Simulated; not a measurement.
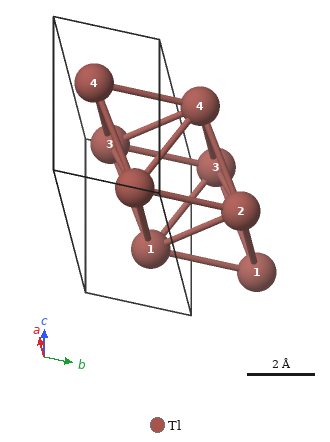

*The starting structure (ball-and-stick view of the cell of the calculation, repeated 1 × 2 × 1, seen at an oblique angle; atoms are numbered from 1 in the order of the input). An atom can appear more than once, as a periodic image.*

## Run report: Tl, molecular dynamics (part 1 of 2)

- system: Tl (P6₃/mmc, 4 atoms in the cell)
- method: DFT, PBEsol, PAW with the program's default frozen-core files, scalar-relativistic, no spin polarisation

The structure derives from an entry of the Crystallography Open Database. It belongs to a series of runs on one base structure; here: 20 steps of 2.0 fs from 300 K. Figures and captions count atoms from 1; the log counts them from 0 in places.

### Output
```
Warning: md: disabling space-group detection — thermal motion breaks the input geometry's symmetry, so no spatial operation reduces the k-mesh or symmetrises the density; time reversal is kept, so that k and −k are solved as one point where they differ and the mesh holds both, and exact exchange and, on two spinor components, a DFT+U term hold to it where the run has them: on two components no moment then forms, and a state that bears one, which a typed moment (crystal.atoms[].spin; refused beside efield: under a hybrid functional) reaches, can lie lower, under hf by electronvolts; crystal.symmetry.detect: false (a key that needs symmetry detection or time reversal refuses this as the deck is read) with time_reversal: false beside it drops time reversal too
Warning: output.stress: scf.convergence.dr2_threshold = 4e-9 eV (the default of an md: trajectory) is looser than the 4e-10 eV advised for a printed stress (1e-10 eV for each atom of the cell: 4). What an SCF threshold leaves in a stress goes as its square root, and in the free energy as the threshold itself, and one threshold admits the most on a small cell: of the crystals measured, under no hybrid functional and no lock of the moments, on runs that ended without the residual-converged pass, on stresses that held no estimate of that error, the worst erred by over 100 MPa in a component at 1e-7 eV an atom and by under 5 at 1e-10. Set scf.convergence.dr2_threshold to 4e-10 eV or tighter. The threshold is an SCF's pass mark: one that does not reach it within its budget of iterations ends unconverged, or closes short of it on a stop that the run arms, and scf.convergence.dr2_threshold's page says what that costs each kind of run
Engine: dft, aarch64-unknown-linux-gnu
Pseudopotentials: kind: paw
Pseudopotential: Tl, paw, valence charge 13, recommended cutoff 420 eV (normal), Tl.paw
Functional definition: PBEsol
  exchange = pbesol_x
  correlation = pbesol_c
Crystal: 4 atoms, lattice volume = 114.298 Å³
Basis set: ecut = 420 eV, 2221 PW (Γ), exchange–correlation on 96×48×80 points (8 copies of the dense FFT grid, shifted against one another)
Bands: 32, of which v1, the nominal top of the filled ones, is band 26 counted from 1 (25 counted from 0)
Symmetry: 1 space group operations
k-points: 38 of 72 (time reversal used)
Non-local potential: Tl, projectors of the file, l = 0: 2, l = 1: 2, l = 2: 2, l = 3: 1
PAW form: soft (Blöchl's): semilocal exchange-correlation on the pseudo side does not see the compensation charge
PAW frozen core: Tl, regenerated for the run's functional, and the local potential with it (the file was generated under x = pbe(κ = 0.804, μ = 0.2195149727645171), c = pbe(β = 0.06672455060314922))
PAW one-centre angular grid: Tl, 590 points (default); XC on 64 Gauss nodes
Initial density: superposition of atomic densities (neutral atoms: chi_scale 0, normalization atom), corrected by the library's trained network
Initial wavefunctions: pseudopotential atomic-orbital guess
Functional: x = pbesol(κ = 0.804, μ = 0.12345679012345678), c = pbesol(β = 0.046)
SCF iter   1: F=—  HF=-45182.680136 eV  |F-HF|=—  |Δ(HF+E_count)|=         —  Δρ=2.48e-3  dr2=9.08e-3  ethr=1.77e-3  ⟨swp⟩=6.1  Hψ=5388  notcnv=0  defer=1
preconditioner: auto → Kerker (q_TF=auto, 2.393 Å⁻¹)  [metal: Δε(μ)=0.138 eV  Ē_g=12.787 eV  σ=0.080 eV  W_gap=0.37  n_scr=34 (ndim 8)  ℏωp=25.0 eV  f_vac=0.000  D(μ)=2.09/eV (n_scr^D=10)]
SCF iter   2: F=—  HF=-45182.674930 eV  |F-HF|=—  |Δ(HF+E_count)|=   5.21e-3  Δρ=1.12e-3  dr2=2.12e-3  ethr=1.75e-5  ⟨swp⟩=2.7  Hψ=2467  notcnv=0  defer=2
SCF iter   3: F=—  HF=-45182.674214 eV  |F-HF|=—  |Δ(HF+E_count)|=   7.16e-4  Δρ=3.60e-4  dr2=1.67e-4  ethr=4.07e-6  ⟨swp⟩=2.0  Hψ=1968  notcnv=0  defer=2
SCF iter   4: F=—  HF=-45182.674199 eV  |F-HF|=—  |Δ(HF+E_count)|=   1.52e-5  Δρ=5.10e-5  dr2=2.53e-6  ethr=3.22e-7  ⟨swp⟩=2.5  Hψ=2200  notcnv=0  defer=2
SCF iter   5: F=—  HF=-45182.674205 eV  |F-HF|=—  |Δ(HF+E_count)|=   6.62e-6  Δρ=1.36e-5  dr2=1.59e-7  ethr=4.87e-9  ⟨swp⟩=2.4  Hψ=2171  notcnv=0  defer=2
SCF iter   6: F=—  HF=-45182.674205 eV  |F-HF|=—  |Δ(HF+E_count)|=   6.25e-9  Δρ=2.33e-6  dr2=9.05e-9  ethr=3.07e-10  ⟨swp⟩=2.0  Hψ=2105  notcnv=0  defer=2
SCF iter   7: F=-45182.674205 eV  HF=-45182.674205 eV  |F-HF|=2.18e-10  |Δ(HF+E_count)|=  4.44e-10  Δρ=6.46e-7  dr2=7.36e-10  ethr=7.69e-12  ⟨swp⟩=4.0  Hψ=3603  notcnv=0
SCF 1 converged in 7 iterations: F = -45182.674205 eV  dr2 = 7.36e-10
  greatest PAW one-centre occupation: 0.962 electrons in one spin orbital (limit 2), on the Tl atom at site 0 (counted from 0), in its partial waves of l = 2
md step     0: t =     0.00 fs  T =   225.0 K  F+E_penalty+E_count = -45182.67420522 eV  E_kin = 0.116334 eV  P_inst = 0.0143 GPa  (7 SCF iters)
Initial density: handed on by an earlier stage of this run
Initial wavefunctions: those handed on with the density
iter 1 solved again at ethr=3.86e-8 eV; its pass at ethr=3.10e-3 eV (dr2=2.01e-5 eV) is discarded
SCF iter   1: F=—  HF=-45182.674154 eV  |F-HF|=—  |Δ(HF+E_count)|=         —  Δρ=8.69e-5  dr2=5.19e-6  ethr=3.86e-8  ⟨swp⟩=3.0  Hψ=6768  notcnv=0
preconditioner: auto → Kerker (q_TF=auto, 2.393 Å⁻¹)  [metal: Δε(μ)=0.131 eV  Ē_g=12.835 eV  σ=0.080 eV  W_gap=0.35  n_scr=34 (ndim 8)  ℏωp=25.0 eV  f_vac=0.000  D(μ)=2.10/eV (n_scr^D=10)]
SCF iter   2: F=—  HF=-45182.674155 eV  |F-HF|=—  |Δ(HF+E_count)|=   4.65e-7  Δρ=4.97e-5  dr2=1.94e-6  ethr=9.98e-9  ⟨swp⟩=1.0  Hψ=1216  notcnv=0
SCF iter   3: F=—  HF=-45182.674157 eV  |F-HF|=—  |Δ(HF+E_count)|=   2.77e-6  Δρ=5.40e-6  dr2=6.75e-8  ethr=3.73e-9  ⟨swp⟩=2.5  Hψ=2211  notcnv=0
SCF iter   4: F=—  HF=-45182.674157 eV  |F-HF|=—  |Δ(HF+E_count)|=   4.65e-9  Δρ=1.35e-6  dr2=7.58e-9  ethr=1.30e-10  ⟨swp⟩=2.0  Hψ=1347  notcnv=0
SCF iter   5: F=-45182.674157 eV  HF=-45182.674157 eV  |F-HF|=1.46e-10  |Δ(HF+E_count)|=   1.62e-9  Δρ=4.59e-7  dr2=3.99e-10  ethr=7.69e-12  ⟨swp⟩=4.0  Hψ=3549  notcnv=0
SCF 2 converged in 5 iterations: F = -45182.674157 eV  dr2 = 3.99e-10
  greatest PAW one-centre occupation: 0.962 electrons in one spin orbital (limit 2), on the Tl atom at site 2 (counted from 0), in its partial waves of l = 2
md step     1: t =     2.00 fs  T =   237.4 K  F+E_penalty+E_count = -45182.67415733 eV  E_kin = 0.122769 eV  P_inst = 0.0206 GPa  (5 SCF iters)
[... from here on the SCF iterations and repeated set-up lines of each step are left out, up to the last step ...]
SCF 3 converged in 5 iterations: F = -45182.674005 eV  dr2 = 4.28e-10
md step     2: t =     4.00 fs  T =   270.9 K  F+E_penalty+E_count = -45182.67400509 eV  E_kin = 0.140060 eV  P_inst = 0.0375 GPa  (5 SCF iters)
SCF 4 converged in 5 iterations: F = -45182.673742 eV  dr2 = 1.51e-9
md step     3: t =     6.00 fs  T =   316.8 K  F+E_penalty+E_count = -45182.67374223 eV  E_kin = 0.163819 eV  P_inst = 0.0611 GPa  (5 SCF iters)
SCF 5 converged in 5 iterations: F = -45182.673396 eV  dr2 = 9.49e-10
md step     4: t =     8.00 fs  T =   286.9 K  F+E_penalty+E_count = -45182.67339643 eV  E_kin = 0.148349 eV  P_inst = 0.0486 GPa  (5 SCF iters)
SCF 6 converged in 4 iterations: F = -45182.673003 eV  dr2 = 2.68e-9
md step     5: t =    10.00 fs  T =   284.5 K  F+E_penalty+E_count = -45182.67300268 eV  E_kin = 0.147082 eV  P_inst = 0.0496 GPa  (4 SCF iters)
SCF 7 converged in 4 iterations: F = -45182.672542 eV  dr2 = 6.47e-10
md step     6: t =    12.00 fs  T =   301.8 K  F+E_penalty+E_count = -45182.67254201 eV  E_kin = 0.156060 eV  P_inst = 0.0605 GPa  (4 SCF iters)
SCF 8 converged in 3 iterations: F = -45182.671962 eV  dr2 = 1.06e-9
md step     7: t =    14.00 fs  T =   340.3 K  F+E_penalty+E_count = -45182.67196205 eV  E_kin = 0.175941 eV  P_inst = 0.0823 GPa  (3 SCF iters)
SCF 9 converged in 3 iterations: F = -45182.671176 eV  dr2 = 1.41e-9
md step     8: t =    16.00 fs  T =   484.2 K  F+E_penalty+E_count = -45182.67117642 eV  E_kin = 0.250342 eV  P_inst = 0.1563 GPa  (3 SCF iters)
SCF 10 converged in 3 iterations: F = -45182.670131 eV  dr2 = 3.03e-9
md step     9: t =    18.00 fs  T =   560.5 K  F+E_penalty+E_count = -45182.67013103 eV  E_kin = 0.289820 eV  P_inst = 0.1990 GPa  (3 SCF iters)
SCF 11 converged in 5 iterations: F = -45182.668925 eV  dr2 = 6.66e-10
md step    10: t =    20.00 fs  T =   434.9 K  F+E_penalty+E_count = -45182.66892487 eV  E_kin = 0.224837 eV  P_inst = 0.1451 GPa  (5 SCF iters)
SCF 12 converged in 4 iterations: F = -45182.667607 eV  dr2 = 5.94e-10
md step    11: t =    22.00 fs  T =   467.1 K  F+E_penalty+E_count = -45182.66760680 eV  E_kin = 0.241530 eV  P_inst = 0.1681 GPa  (4 SCF iters)
SCF 13 converged in 3 iterations: F = -45182.666111 eV  dr2 = 8.77e-10
md step    12: t =    24.00 fs  T =   436.6 K  F+E_penalty+E_count = -45182.66611071 eV  E_kin = 0.225736 eV  P_inst = 0.1618 GPa  (3 SCF iters)
SCF 14 converged in 3 iterations: F = -45182.664433 eV  dr2 = 2.42e-9
md step    13: t =    26.00 fs  T =   433.4 K  F+E_penalty+E_count = -45182.66443253 eV  E_kin = 0.224069 eV  P_inst = 0.1696 GPa  (3 SCF iters)
SCF 15 converged in 3 iterations: F = -45182.662654 eV  dr2 = 1.68e-9
md step    14: t =    28.00 fs  T =   379.4 K  F+E_penalty+E_count = -45182.66265351 eV  E_kin = 0.196143 eV  P_inst = 0.1535 GPa  (3 SCF iters)
SCF 16 converged in 3 iterations: F = -45182.660916 eV  dr2 = 2.02e-9
md step    15: t =    30.00 fs  T =   326.5 K  F+E_penalty+E_count = -45182.66091592 eV  E_kin = 0.168829 eV  P_inst = 0.1377 GPa  (3 SCF iters)
SCF 17 converged in 3 iterations: F = -45182.659065 eV  dr2 = 9.80e-10
md step    16: t =    32.00 fs  T =   384.1 K  F+E_penalty+E_count = -45182.65906486 eV  E_kin = 0.198601 eV  P_inst = 0.1759 GPa  (3 SCF iters)
SCF 18 converged in 3 iterations: F = -45182.657041 eV  dr2 = 2.85e-9
md step    17: t =    34.00 fs  T =   342.9 K  F+E_penalty+E_count = -45182.65704123 eV  E_kin = 0.177291 eV  P_inst = 0.1673 GPa  (3 SCF iters)
SCF 19 converged in 4 iterations: F = -45182.654881 eV  dr2 = 4.68e-10
md step    18: t =    36.00 fs  T =   376.2 K  F+E_penalty+E_count = -45182.65488058 eV  E_kin = 0.194511 eV  P_inst = 0.1954 GPa  (4 SCF iters)
SCF 20 converged in 3 iterations: F = -45182.652456 eV  dr2 = 2.19e-9
md step    19: t =    38.00 fs  T =   412.2 K  F+E_penalty+E_count = -45182.65245572 eV  E_kin = 0.213134 eV  P_inst = 0.2262 GPa  (3 SCF iters)
iter 1 solved again at ethr=8.07e-8 eV; its pass at ethr=3.10e-3 eV (dr2=4.20e-5 eV) is discarded
SCF iter   1: F=—  HF=-45182.649872 eV  |F-HF|=—  |Δ(HF+E_count)|=         —  Δρ=1.19e-4  dr2=1.01e-5  ethr=8.07e-8  ⟨swp⟩=2.7  Hψ=7123  notcnv=0
preconditioner: auto → Kerker (q_TF=auto, 2.393 Å⁻¹)  [metal: Δε(μ)=0.098 eV  Ē_g=12.834 eV  σ=0.080 eV  W_gap=0.30  n_scr=34 (ndim 8)  ℏωp=25.0 eV  f_vac=0.000  D(μ)=2.15/eV (n_scr^D=10)]
SCF iter   2: F=—  HF=-45182.649872 eV  |F-HF|=—  |Δ(HF+E_count)|=   6.54e-8  Δρ=6.81e-5  dr2=3.77e-6  ethr=1.95e-8  ⟨swp⟩=1.0  Hψ=1216  notcnv=0
SCF iter   3: F=—  HF=-45182.649875 eV  |F-HF|=—  |Δ(HF+E_count)|=   2.80e-6  Δρ=7.64e-6  dr2=1.20e-7  ethr=7.26e-9  ⟨swp⟩=2.3  Hψ=2219  notcnv=0
SCF iter   4: F=—  HF=-45182.649875 eV  |F-HF|=—  |Δ(HF+E_count)|=   6.97e-9  Δρ=2.05e-6  dr2=1.36e-8  ethr=2.31e-10  ⟨swp⟩=1.9  Hψ=1324  notcnv=0
SCF iter   5: F=-45182.649875 eV  HF=-45182.649875 eV  |F-HF|=2.76e-10  |Δ(HF+E_count)|=   2.99e-9  Δρ=6.50e-7  dr2=6.51e-10  ethr=7.69e-12  ⟨swp⟩=4.0  Hψ=4332  notcnv=0
SCF 21 converged in 5 iterations: F = -45182.649875 eV  dr2 = 6.51e-10
md step    20: t =    40.00 fs  T =   423.9 K  F+E_penalty+E_count = -45182.64987506 eV  E_kin = 0.219150 eV  P_inst = 0.2463 GPa  (5 SCF iters)
```

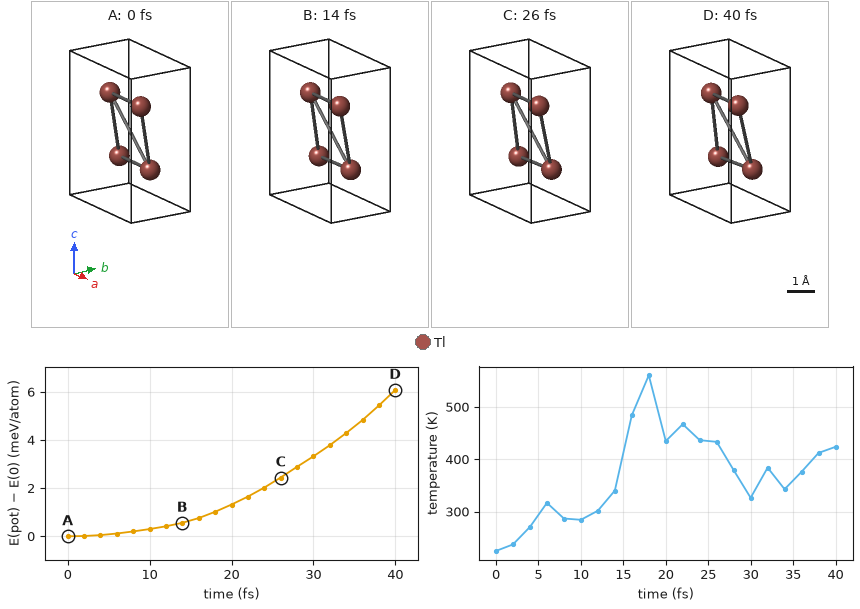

*Frames of the molecular dynamics (ball-and-stick, simulation cell, seen slightly off an axis) above the curves, on which the letters mark them.*

The trajectory kept here has 21 frames over 40 fs. The temperature starts at 225 K, ranges from 225 to 561 K and averages 402 K over the second half. The potential energy ends 6.1 meV/atom above its first value. With the common drift removed, the root-mean-square displacement is 0.08 Å.

```
SCF converged after 5 iterations
Free energy (F): -45182.649875 eV
Harris-Foulkes:  -45182.649875 eV  (|F-HF|=2.76e-10)
Internal energy: -45182.605379 eV  (E = F + TS)
E sigma→0 (E₀):  -45182.627627 eV
Entropy (-TS):   -0.044496 eV (-11.124 meV/atom)
Fermi energy:    10.283398 eV
--- Per-component energies (eV) ---
  E_band       = 24.878569
  E_kinetic    = 1334.759874
  E_local      = -3506.515858  (includes V_loc(G=0)·N_el)
  E_nonlocal   = 1276.611063
  E_hartree    = 1292.013507
  E_xc         = -915.440392
  E_vxc        = -569.264190  (∫ρ·V_xc dr)
  E_paw        = -40070.036656  (= ΣΔE_a)
  E_vpaw       = -1094.739641  (= ΣTr[D̂ρ^β])
  E_aug_tail   = 0.000135  (compensation charges beyond the density's cutoff)
  E_ewald      = -4594.150112
  E_core_change = 0.153060  (= ΣΔE_core)
  E_smearing   = -0.044496  (= −TS)
  E_closure    = 0.000000  (closes the sum)
  Σ components = -45182.649875   (vs F -45182.649875, Δ=0.00e0)
```

The run behind this (4 atoms in its input) needed 97 s of wall time on 2 threads of Arm Neoverse V1, with a peak memory of 0.44 GiB. Launch command: `dft run input.yaml --threads 2 --pin off --max-ram 4096MiB --backend cpu --events-out ev --progress --plain --runs-dir out`. The host was shared, so the time is rough. The program was a development build.
